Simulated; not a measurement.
## WTe₂: single-point calculation

System: WTe₂ (3 atoms in the cell).
Method: DFT PBE+D3(BJ), scalar-relativistic, plane waves, PAW, PAW set soft_1, no spin polarisation.

The structure derives from a Materials Project entry. Figures and captions count atoms from 1; the log counts them from 0 in places.

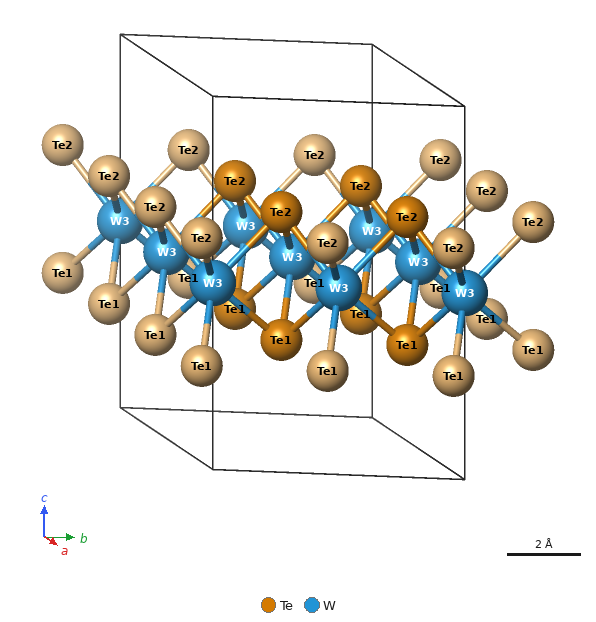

**Figure 1.** The structure (ball-and-stick view of the 2 × 2 repeat of the cell, with the vacuum cut short, seen slightly off an axis; neighbours outside the cell are drawn fainter; atoms are numbered from 1 in the order of the input). Near neighbours in the crystal (not all of them lie inside the picture): Te has 3 W at 2.73 Å; W has 6 Te at 2.73 Å.

**Key numbers**

```csv
quantity,value
outcome,converged
space group (tolerance 0.01 Å),P-6m2 (187)
electrons treated,46
free energy,−24347.3777 eV
Fermi energy,3.150 eV
gap on the k-point mesh,1.20 eV
pressure,−0.01 GPa
largest force (length of the vector),0.003 eV/Å
hardware,"2 threads of Arm Neoverse N1, 98 GiB of memory available, shared host"
wall time,13 s (CPU time 25 s)
peak memory,0.43 GiB
```

**Remarks**

Warnings of the run: the exchange-correlation potential is rough where the density is thin. Spin–orbit coupling is left out, which matters for W.

**Input file**
```yaml
crystal:
  lattice:
    - [-1.7547917814, -3.039388522, 0.0]
    - [1.7547917814, -3.039388522, 0.0]
    - [0.0, 0.0, 17.0507895582]
  atoms:
    - { symbol: Te, position: [0.6666666667, 0.6666666667, 0.401800741] }
    - { symbol: Te, position: [0.6666666667, 0.6666666667, 0.6157937522] }
    - { symbol: W, position: [1.0, 0.0, 0.5087972466] }
basis:
  ecutwfc: 420
kpoints:
  mp_grid: { grid: [9, 9, 2] }
hamiltonian:
  xc: pbe
  pseudopotentials: { kind: paw, paw: { folder: soft_1 } }
  dispersion: d3bj
scf:
  occupations: { method: gaussian, width: 0.05 }
output:
  forces: true
  stress: true
  eigenvalues: true
  write_density: true
  write_potential: true
  elf: true
  volumetric_format: npy
```

Run as:
```bash
dft run input.yaml --threads 2 --pin off --max-ram 4096MiB --backend cpu --events-out ev --progress --plain --runs-dir out
```

**Output**
```
Engine: dft, aarch64-unknown-linux-gnu
Pseudopotentials: kind: paw
Pseudopotential: Te, paw, valence charge 16, recommended cutoff 420 eV (normal), [file]
Pseudopotential: W, paw, valence charge 14, recommended cutoff 420 eV (normal), [file]
Functional definition: PBE
  parameter kappa = 0.804
  parameter beta = 0.06672455060314922
  exchange = pbe_x(kappa = kappa, mu = beta*pi^2/3)
  correlation = pbe_c(beta = beta)
Crystal: 3 atoms, lattice volume = 181.881 Å³
Basis set: ecut = 420 eV, 3543 PW (Γ), exchange–correlation on 48×48×240 points (8 copies of the dense FFT grid, shifted against one another)
Bands: 28, of which v1, the nominal top of the filled ones, is band 23 counted from 1 (22 counted from 0)
Symmetry: 12 space group operations
Space group: P-6m2 (ITA 187), of the structure as read, at distance tolerance 5.7e-5 Å
k-points: 24 of 162 (time reversal used)
Non-local potential: Te, projectors of the file, l = 0: 2, l = 1: 2, l = 2: 2, l = 3: 1
Non-local potential: W, projectors of the file, l = 0: 3, l = 1: 2, l = 2: 2, l = 3: 1
PAW form: soft (Blöchl's): semilocal exchange-correlation on the pseudo side does not see the compensation charge
PAW one-centre angular grid: Te, 590 points (default); XC on 64 Gauss nodes
PAW one-centre angular grid: W, 590 points (default); XC on 64 Gauss nodes
Initial density: superposition of atomic densities (neutral atoms: chi_scale 0, normalization atom)
Initial wavefunctions: pseudopotential atomic-orbital guess
Functional: x = pbe(κ = 0.804, μ = 0.2195149727645171), c = pbe(β = 0.06672455060314922)
SCF iter   1: F=—  HF=-24347.793103 eV  |F-HF|=—  |Δ(HF+E_count)|=         —  Δρ=1.90e-2  dr2=2.45e0  ethr=3.10e-3  ⟨swp⟩=10.4  Hψ=3682  notcnv=0
preconditioner: auto → Resta (q_TF=auto, 2.170 Å⁻¹)  ε∞=3.3  [insulator: Δε(μ)=0.969 eV  Ē_g=7.686 eV  σ=0.050 eV  W_gap=1.00  n_scr=28 (ndim 8)  ℏωp=11.7 eV  f_vac=0.560  D(μ)=0.00/eV (n_scr^D=0)  ε∞_Penn≈3.3  vacuum switching on, ρ_ref=4.3e-3 e/Å³]
SCF iter   2: F=—  HF=-24347.491353 eV  |F-HF|=—  |Δ(HF+E_count)|=   3.02e-1  Δρ=1.50e-2  dr2=6.79e-1  ethr=3.10e-3  ⟨swp⟩=3.0  Hψ=1113  notcnv=0  defer=24
SCF iter   3: F=—  HF=-24347.403886 eV  |F-HF|=—  |Δ(HF+E_count)|=   8.75e-2  Δρ=6.35e-3  dr2=1.79e-1  ethr=1.48e-3  ⟨swp⟩=2.8  Hψ=928  notcnv=0  defer=24
SCF iter   4: F=—  HF=-24347.382245 eV  |F-HF|=—  |Δ(HF+E_count)|=   2.16e-2  Δρ=2.88e-3  dr2=3.10e-2  ethr=3.88e-4  ⟨swp⟩=2.0  Hψ=973  notcnv=0  defer=24
SCF iter   5: F=—  HF=-24347.377737 eV  |F-HF|=—  |Δ(HF+E_count)|=   4.51e-3  Δρ=6.91e-4  dr2=1.83e-3  ethr=6.75e-5  ⟨swp⟩=2.0  Hψ=939  notcnv=0  defer=24
SCF iter   6: F=—  HF=-24347.377671 eV  |F-HF|=—  |Δ(HF+E_count)|=   6.62e-5  Δρ=1.13e-4  dr2=1.05e-4  ethr=3.97e-6  ⟨swp⟩=2.0  Hψ=821  notcnv=0  defer=24
SCF iter   7: F=—  HF=-24347.377660 eV  |F-HF|=—  |Δ(HF+E_count)|=   1.14e-5  Δρ=2.47e-5  dr2=2.96e-6  ethr=2.27e-7  ⟨swp⟩=2.0  Hψ=849  notcnv=0  defer=24
SCF iter   8: F=—  HF=-24347.377680 eV  |F-HF|=—  |Δ(HF+E_count)|=   2.08e-5  Δρ=5.79e-6  dr2=1.10e-7  ethr=6.43e-9  ⟨swp⟩=3.2  Hψ=1348  notcnv=0  defer=24
SCF iter   9: F=-24347.377680 eV  HF=-24347.377680 eV  |F-HF|=1.48e-9  |Δ(HF+E_count)|=   1.02e-8  Δρ=1.81e-6  dr2=8.98e-9  ethr=2.17e-10  ⟨swp⟩=19.2  Hψ=5570  notcnv=0
SCF 1 converged in 9 iterations: F = -24347.377680 eV  dr2 = 8.98e-9
  greatest PAW one-centre occupation: 0.999 electrons in one spin orbital (limit 2), on the W atom at site 2 (counted from 0), in its partial waves of l = 0
WARN: The output density's exchange-correlation potential varies sharply where the density is thin. Do not read a vacuum level from v_tot or v_xc, or from such a field of the output density. On a cell that repeats whose density bears no net charge and no dipole along the vacuum's axis use v_es (v_loc + v_h of the components); under efield.dipole_correction with no amplitude use v_es + v_field, which holds any external_charges[].barrier, or the levels of the report's work_function block, which leave it out; under a non-zero efield.amplitude the vacuum is tilted and has no level; on a cell that repeats and bears such a dipole with no correction it is tilted too, and efield.dipole_correction with no amplitude gives each side of its ramp a level where efield: is served; in a cell that repeats whose density bears a net charge (total_charge, or a fill off its count) it is curved and has none; of a slab under crystal.periodic whose density bears no net charge use v_es, which has a level on each side, short of where the two are joined; of another it falls or rises all the way out and has none; of a slab beside external_charges read slab_vacuum_level instead, which it has where they leave it neutral. The grid or the basis barely resolves most such structure, and the values can differ between equally converged runs; as a rule a tighter scf.convergence.dr2_threshold does not remove it. Where the density itself ripples (under the LDA too) a higher basis.ecutwfc lessens it. The files hold the spikes' plane waves up to the density's cutoff. Files: v_tot_of_output_density and the like, and their columns of v_z.tsv (output.write_potential); v_xc_of_output_density and the like, and their columns of v_comp_z.tsv (output.write_potential_components). Measured: with its Gaussian average of σ = 0.25 Å subtracted twice, the exchange-correlation potential is over 0.1 eV at 319 of the grid points where the equally averaged density (valence and model cores) is under 1e-3 e/Å³, and 0.624 eV at the most among them, at an averaged density of 8.9e-8 e/Å³. See output.write_potential in the manual, Limitations
SCF converged after 9 iterations
Free energy (F): -24347.377680 eV
Harris-Foulkes:  -24347.377680 eV  (|F-HF|=1.48e-9)
Internal energy: -24347.377680 eV  (E = F + TS)
E sigma→0 (E₀):  -24347.377680 eV
Fermi energy:    3.150254 eV
--- Per-component energies (eV) ---
  E_band       = -1073.888780
  E_kinetic    = 767.832353
  E_local      = -26714.084112  (includes V_loc(G=0)·N_el)
  E_nonlocal   = 108.293113
  E_hartree    = 13078.203010
  E_xc         = -512.197205
  E_vxc        = -434.813859  (∫ρ·V_xc dr)
  E_paw        = -17922.305534  (= ΣΔE_a)
  E_vpaw       = -957.517833  (= ΣTr[D̂ρ^β])
  E_aug_tail   = 0.000321  (compensation charges beyond the density's cutoff)
  E_ewald      = 6848.051278
  E_disp       = -1.170904  (pairwise vdW)
  E_smearing   = -0.000000  (= −TS)
  E_closure    = -0.000000  (closes the sum)
  Σ components = -24347.377680   (vs F -24347.377680, Δ=0.00e0)
--- Forces (eV/Å), atoms counted from 1 ---
  atom   1  Te     0.00000000     0.00000000     0.00337904
  atom   2  Te     0.00000000     0.00000000    -0.00337904
  atom   3  W     -0.00000000    -0.00000000    -0.00000000
  max |Σ_I F_I| component: 3.70e-17 eV/Å
--- Stress (GPa, compression-positive) ---
       -0.004608       0.000000       0.000000
        0.000000      -0.004608      -0.000000
        0.000000      -0.000000      -0.031413
  P = ⅓ Tr σ = -0.0135 GPa (-0.135 kbar)
--- Band table (eV; the first three rows and the last of 24) ---
  k-point 0: bands = ["-71.3172", "-35.5630", "-35.5167", "-35.5167", "-34.0830", "-34.0830", "-34.0716", "-34.0716", "-34.0196", "-34.0196", "-34.0099", "-34.0061", "-34.0061", "-34.0016", "-10.5925", "-9.4400", "-3.1560", "0.4244", "0.7932", "0.7932", "1.7133", "1.7133", "1.9139", "5.7354", "5.7354", "6.0002", "6.0002", "6.3719"]
  k-point 1: bands = ["-71.3172", "-35.5630", "-35.5167", "-35.5167", "-34.0830", "-34.0830", "-34.0716", "-34.0716", "-34.0196", "-34.0196", "-34.0099", "-34.0060", "-34.0060", "-34.0016", "-10.5925", "-9.4400", "-3.1560", "0.4244", "0.7932", "0.7932", "1.7133", "1.7133", "1.9140", "5.7354", "5.7354", "6.0002", "6.0002", "6.5051"]
  k-point 2: bands = ["-71.3167", "-35.5652", "-35.5282", "-35.5202", "-34.0807", "-34.0805", "-34.0729", "-34.0700", "-34.0199", "-34.0175", "-34.0110", "-34.0051", "-34.0049", "-34.0003", "-10.4072", "-9.3179", "-2.9435", "0.2031", "0.3239", "0.9453", "1.4579", "1.6578", "1.9048", "5.0768", "5.1775", "5.6491", "5.9281", "6.6920"]
  k-point 23: bands = ["-71.3130", "-35.5954", "-35.5841", "-35.5823", "-34.0713", "-34.0700", "-34.0680", "-34.0570", "-34.0261", "-34.0258", "-33.9951", "-33.9906", "-33.9887", "-33.9877", "-7.9959", "-7.7946", "-2.5255", "-2.2771", "-1.5973", "-0.7417", "-0.6569", "0.5856", "2.5507", "3.7498", "4.5562", "5.4746", "6.7304", "7.1496"]
```

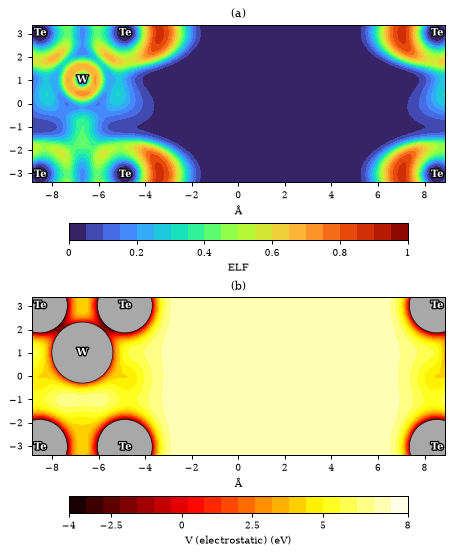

**Figure 2.** (a) electron localisation function; (b) electrostatic potential (local pseudopotential plus Hartree) felt by an electron on the (110) plane of the conventional cell. Grey discs, where drawn, cover atomic cores. Atoms in the plane: Te and W. Te–W (2.73 Å): the ELF is about 0.60 at the midpoint. The strong features right at W lie inside the PAW spheres (semicore, d or f shells) and say nothing about bonding. Outside the cores the potential energy rises away from the atoms and is highest about 3.1 Å from the nearest atoms; outside the discs it spans about 11 eV, and its zero is arbitrary. In a PAW calculation such maps are meaningful between the atoms, not at the nuclei.

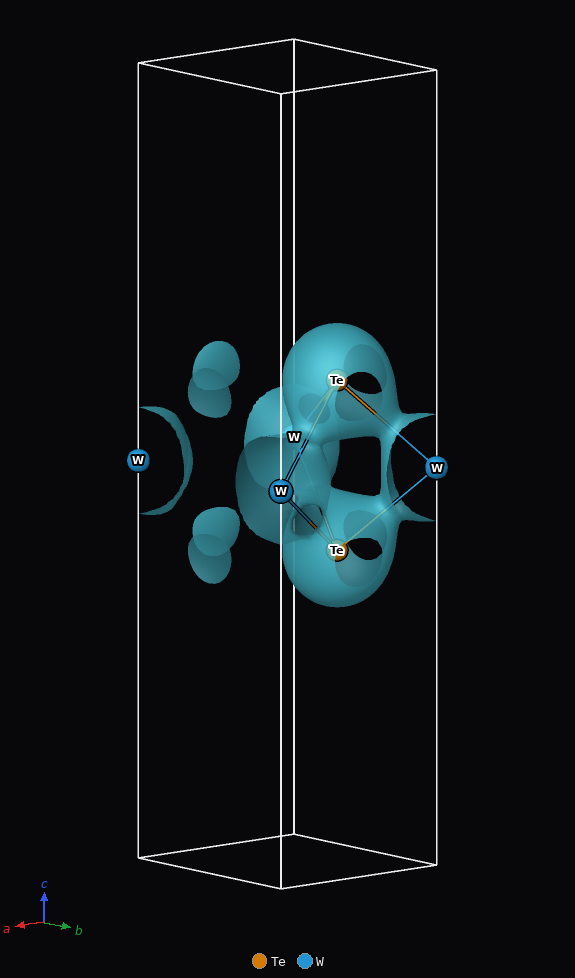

**Figure 3.** Isosurface of the valence charge density (pseudo) at 0.4 e/Å³ (cyan), seen at an oblique angle. Sticks mark near contacts. The outline is the cell set on symmetry axes. At this value the density is joined into sheets; it holds about 80 % of the electrons treated as valence (semicore included). On the grid the lowest density along these lines, outside the cores, is 0.47 e/Å³ (Te–W, 2.73 Å).

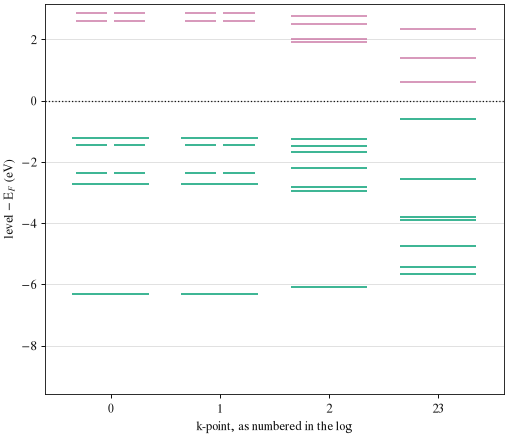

**Figure 4.** Kohn–Sham levels near the Fermi level (dotted) at the few k-points that the log prints; levels within 0.02 eV of each other stand side by side. Among these points the highest filled and lowest empty levels are 1.20 eV apart, which is the gap on the mesh.
